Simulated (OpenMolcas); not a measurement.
# Multiconfigurational calculation, with input and output: Pa⁴⁺

Pa⁴⁺, among 8 point charges of −1 e at 2.26 Å, square antiprism (D4d), axial distortion 0.96, whose field is part of the energies. Computed at this level: state-averaged CASSCF, active space 1 electron in the shell 5f, basis ANO-RCC-VTZP, DKH2 scalar Hamiltonian, spin-orbit coupling by RASSI with atomic mean-field integrals (OpenMolcas).

Key numbers:

```
                                 quantity                      value
                                  outcome                  converged
      energy of the lowest spin-free term       −27182.92530 hartree
    energy of the lowest spin-orbit level       −27182.94098 hartree
largest spread among components of a term                   0.0 cm⁻¹
                                 hardware  1 CPU thread, shared host
                                wall time                       25 s
```

Remarks:

To bear in mind: point charges have no covalency.

The input:
```
&GATEWAY
Coord
1

Pa 0.0 0.0 0.0
Basis=ANO-RCC-VTZP
Group=NoSym
NoMove
AngMom=0.0 0.0 0.0
AMFI
XField
8 Angstrom 0
1.710530 0.708525 1.296024 -1.000000
-0.708525 1.710530 1.296024 -1.000000
-1.710530 -0.708525 1.296024 -1.000000
0.708525 -1.710530 1.296024 -1.000000
1.710530 -0.708525 -1.296024 -1.000000
0.708525 1.710530 -1.296024 -1.000000
-1.710530 0.708525 -1.296024 -1.000000
-0.708525 -1.710530 -1.296024 -1.000000
&SEWARD
&RASSCF
FileOrb=start.orb
Symmetry=1
Spin=2
nActEl=1 0 0
Inactive=43
Ras2=7
CIRoot=7 7 1
SDav=7
CIMx=300
Iter=120 100
PrWF=0.3
OrbListing=Nothing
MaxOrb=0
>>> COPY $Project.JobIph JOB001
&RASSI
NrOfJobIphs=1 7
1 2 3 4 5 6 7
IphNames
JOB001
EJob
SpinOrbit
DIPRint=1.0
SOCoupling=1000.0
Subsets=2
Property=9
'ANGMOM' 1 'ANGMOM' 2 'ANGMOM' 3 'MLTPL  1' 1 'MLTPL  1' 2 'MLTPL  1' 3
'AMFI' 1 'AMFI' 2 'AMFI' 3
SOProperty=3
'ANGMOM' 1 'ANGMOM' 2 'ANGMOM' 3
```

The file start.orb holds starting orbitals from an earlier step. A driver script formed the levels outside the program, from RASSI's spin-orbit matrix and the active-space energies, averaged over the components of each term or state.

Command:
```bash
OMP_NUM_THREADS=1 MOLCAS_MEM=2252 MOLCAS_PROJECT=a pymolcas a.inp > a.log  # once for each step of the input, in one work folder
```

Log (extracts):
```
--- SEWARD ---
Basis set label: PA.ANO-RCC...9S8P6D4F2G1H.

      Electronic valence basis set:
      ------------------
      Associated Effective Charge  91.000000 au
      Associated Actual Charge     91.000000 au
      Nuclear Model: Point charge

      Shell  nPrim  nBasis  Cartesian Spherical Contaminant
         s      27       9        X
         p      24       8        X
         d      18       6                 X
         f      14       4                 X
         g       6       2                 X
         h       3       1                 X
                  Relativistic Douglas-Kroll-Hess integrals:
                    - DKH order of Hamiltonian: 2
                    - DKH order of Properties : 0
                  Atomic mean-field integrals
--- RASSCF ---
Wave function specifications:
      -----------------------------

      Number of closed shell electrons          86
      Number of electrons in active shells       1
      Max number of holes in RAS1 space          0
      Max nr of electrons in RAS3 space          0
      Number of inactive orbitals               43
      Number of active orbitals                  7
      Number of secondary orbitals              70
      Spin quantum number                      0.5
      State symmetry                             1
Orbital specifications:
      -----------------------

      Symmetry species                           1
                                                 a
      Frozen orbitals                            0
      Inactive orbitals                         43
      Active orbitals                            7
      RAS1 orbitals                              0
      RAS2 orbitals                              7
      RAS3 orbitals                              0
      Secondary orbitals                        70
      Deleted orbitals                           0
      Number of basis functions                120
      Number of CSFs                             7
      Number of root(s) required                 7
      Iter CI   SX   CI       RASSCF       Energy    max ROT     max BLB   max BLB  Level Ln srch  Step   QN
          iter iter root      energy       change     param      element    value   shift minimum  type update
 Nr of preliminary CI iterations:   1
      Total energies have been shifted. Add               -27000.00 au
        1   1   12    0  -182.83102220    0.00E+00   1.30E-01*  41  54 1  2.01E-01*  0.43   0.00    SX    NO
        2   1   11    0  -182.91611307   -8.51E-02*  9.50E-03   37  70 1  5.58E-02*  0.54   0.00    SX    NO
        3   1   10    0  -182.92186329   -5.75E-03* -5.14E-03   41  54 1  1.85E-02*  0.52   0.00    SX    NO
        4   1    9    0  -182.92243370   -5.70E-04*  3.65E-03   40  53 1 -4.88E-03*  0.53   0.00    SX    NO
        5   1    8    0  -182.92250181   -6.81E-05*  3.19E-03   41  54 1  2.36E-03*  0.53   1.14    QN   YES
        6   1    8    0  -182.92251440   -1.26E-05* -1.86E-03   43  47 1 -5.21E-04*  0.53   1.23    QN   YES
        7   1    7    0  -182.92251573   -1.33E-06* -1.32E-03   41  54 1 -2.14E-04*  0.53   1.43    QN   YES
        8   1    7    0  -182.92251610   -3.62E-07* -4.25E-04   41  54 1 -1.51E-04*  0.53   1.29    QN   YES
        9   1    5    0  -182.92251614   -4.75E-08*  7.34E-05   43  47 1  3.63E-05   0.53   1.20    QN   YES
       10   1    5    0  -182.92251615   -3.99E-09   2.53E-05   43  47 1  1.90E-05   0.53   1.28    QN   YES
      Convergence after 10 iterations
       11   1    5    0  -182.92251615   -6.18E-10   2.53E-05   43  47 1  6.57E-06   0.53   1.28    QN   YES
      Natural orbitals and occupation numbers for root  1
      sym 1:  -0.000000   0.000000   0.000000   1.000000   0.000000   0.000000   0.000000
      Natural orbitals and occupation numbers for root  2
      sym 1:   1.000000   0.000000  -0.000000  -0.000000  -0.000000  -0.000000   0.000000
      Natural orbitals and occupation numbers for root  3
      sym 1:  -0.000000   0.000000   0.000000   0.000000  -0.000000  -0.000000   1.000000
::    RASSCF root number  1 Total energy: -27182.92529937
::    RASSCF root number  2 Total energy: -27182.92397055
::    RASSCF root number  3 Total energy: -27182.92397055
::    RASSCF root number  4 Total energy: -27182.92385057
::    RASSCF root number  5 Total energy: -27182.92385057
::    RASSCF root number  6 Total energy: -27182.91833572
::    RASSCF root number  7 Total energy: -27182.91833571
--- RASSI ---
SPIN-FREE ENERGIES:
  (Shifted by EMIN (a.u.) =     -27182.9252993682)

 SF State       Relative EMIN(au)   Rel lowest level(eV)    D:o, cm**(-1)      L_eff

     1             0.0000000000        0.0000000000              0.0000         3.0
     2             0.0013288225        0.0361591017            291.6428         3.0
     3             0.0013288225        0.0361591017            291.6428         3.0
     4             0.0014487999        0.0394238539            317.9748         3.0
     5             0.0014487999        0.0394238539            317.9748         3.0
     6             0.0069636484        0.1894905273           1528.3442         3.0
     7             0.0069636536        0.1894906674           1528.3453         3.0
     Dipole printing threshold changed to   1.00000000E+00

++ Dipole transition strengths (spin-free states):
   -----------------------------------------------
     for osc. strength at least  1.00000000E+00

  ( Max oscillator strength is only    4.2391202287014219E-006 )
--
Eigenvalues of complex Hamiltonian:
   -----------------------------------
  (Shifted by EMIN (a.u.) =     -27182.9252993682)

 SO State       Relative EMIN(au)   Rel lowest level(eV)    D:o, cm**(-1)     J-value

     1            -0.0156841321        0.0000000000              0.0000         2.5
     2            -0.0156841321        0.0000000000              0.0000         2.5
     3            -0.0145280047        0.0314598295            253.7406         1.2
     4            -0.0145280047        0.0314598295            253.7406         1.2
     5            -0.0114933426        0.1140371897            919.7720         2.1
     6            -0.0114933426        0.1140371897            919.7720         2.1
     7             0.0129815745        0.7800336125           6291.3954         3.5
     8             0.0129815745        0.7800336125           6291.3954         3.5
     9             0.0137206822        0.8001457584           6453.6108         1.4
    10             0.0137206822        0.8001457584           6453.6108         1.4
    11             0.0157144887        0.8543999981           6891.2007         3.2
    12             0.0157144887        0.8543999981           6891.2007         3.2
    13             0.0187712807        0.9375795454           7562.0890         2.6
    14             0.0187712807        0.9375795454           7562.0890         2.6
Weights of the five most important spin-orbit-free states for each spin-orbit state.

 SO State  Total energy (au)           Spin-free states, spin, and weights
 -------------------------------------------------------------------------------------------------------
    1        -0.015684       1 0.5  0.4529    5 0.5  0.2736    4 0.5  0.2736    3 0.5  0.0000    2 0.5  0.0000
    2        -0.015684       1 0.5  0.4529    5 0.5  0.2736    4 0.5  0.2736    3 0.5  0.0000    2 0.5  0.0000
    3        -0.014528       2 0.5  0.4480    3 0.5  0.4480    6 0.5  0.0520    7 0.5  0.0520    5 0.5  0.0000
    4        -0.014528       2 0.5  0.4480    3 0.5  0.4480    6 0.5  0.0520    7 0.5  0.0520    5 0.5  0.0000
    5        -0.011493       7 0.5  0.3141    6 0.5  0.3141    4 0.5  0.1859    5 0.5  0.1859    3 0.5  0.0000
    6        -0.011493       7 0.5  0.3141    6 0.5  0.3141    4 0.5  0.1859    5 0.5  0.1859    3 0.5  0.0000
    7         0.012982       1 0.5  0.5471    5 0.5  0.2264    4 0.5  0.2264    3 0.5  0.0000    2 0.5  0.0000
    8         0.012982       1 0.5  0.5471    5 0.5  0.2264    4 0.5  0.2264    3 0.5  0.0000    2 0.5  0.0000
    9         0.013721       3 0.5  0.5000    2 0.5  0.5000    5 0.5  0.0000    4 0.5  0.0000    1 0.5  0.0000
   10         0.013721       3 0.5  0.5000    2 0.5  0.5000    5 0.5  0.0000    4 0.5  0.0000    1 0.5  0.0000
   11         0.015714       4 0.5  0.3141    5 0.5  0.3141    6 0.5  0.1859    7 0.5  0.1859    3 0.5  0.0000
   12         0.015714       4 0.5  0.3141    5 0.5  0.3141    6 0.5  0.1859    7 0.5  0.1859    3 0.5  0.0000
```

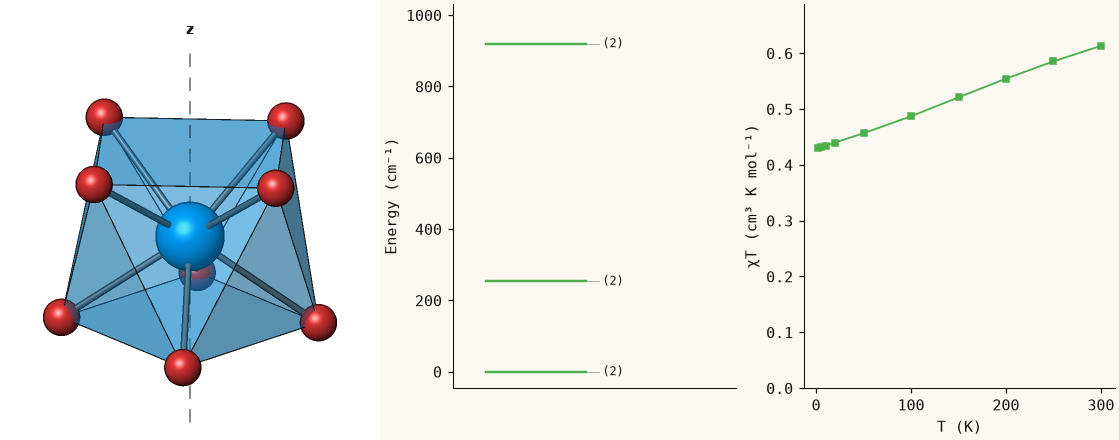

Figure 1. Pa⁴⁺ (5f) among 8 point charges of −1 e at 2.26 Å, arranged as: square antiprism (D4d), axial distortion 0.96, with its levels and susceptibility. Labels give the representation in O, Td, D4 or D3 as the site allows (double group for half-integer spin) where it could be assigned and, in brackets, the degeneracy; spin-free states, where drawn, share the zero of the spin-orbit levels. Powder susceptibility by Van Vleck's formula. The ground level is a Kramers doublet, 100 % from states of spin multiplicity 2, effective J = 2.50, with |mJ| = 1/2 the largest share (100 %). Its principal g values are 0.91, 2.54 and 2.54, easy-plane. The next level lies at 254 cm⁻¹. The lowest J multiplet spreads over 920 cm⁻¹. χT is 0.430 cm³ K mol⁻¹ at 2 K and 0.613 at 300 K, an effective moment of 2.21 μB.
